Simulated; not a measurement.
# I on the S site in K₂S: how the atoms around it move

I on the S site in K₂S, a crystal with space group Fm3̄m: charge state +1, in a supercell of 54 atoms. The atoms were relaxed with PBEsol.

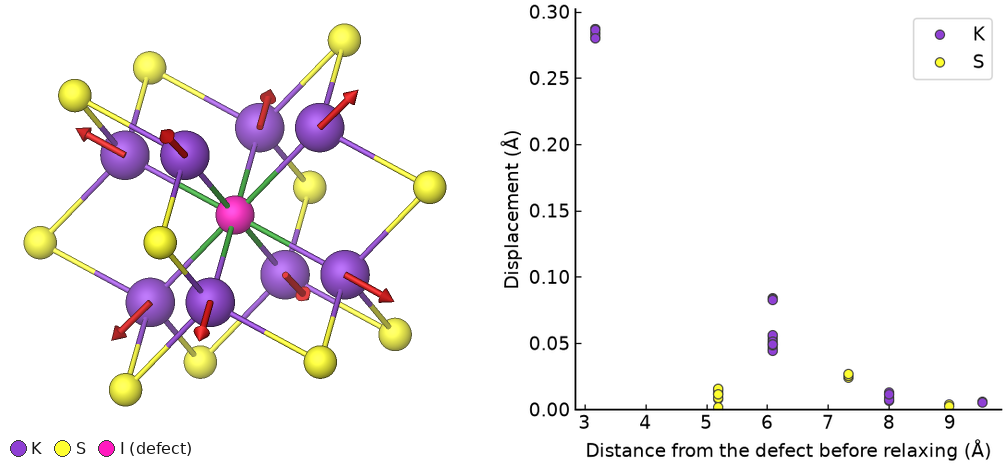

Left: the surroundings of the defect before relaxing, with arrows 5 times as long as the displacements. Right: how far each other atom moves.

The nearest neighbours of the I atom are eight K. Their distance from it grows from 3.18 to 3.46 Å on average. The largest displacement of another atom is 0.29 Å; beyond 5.2 Å, half the shortest distance between a defect and its periodic image, no atom moves by more than 0.09 Å.

The run (relaxation of atoms, PBEsol, K36S17I, 54 atoms, charge +1, k-mesh 1×1×1, cutoff 420 eV) took 72 s on 4 threads of Intel Xeon Platinum 8175M at 2.50GHz (Skylake/Cascade Lake), shared host.
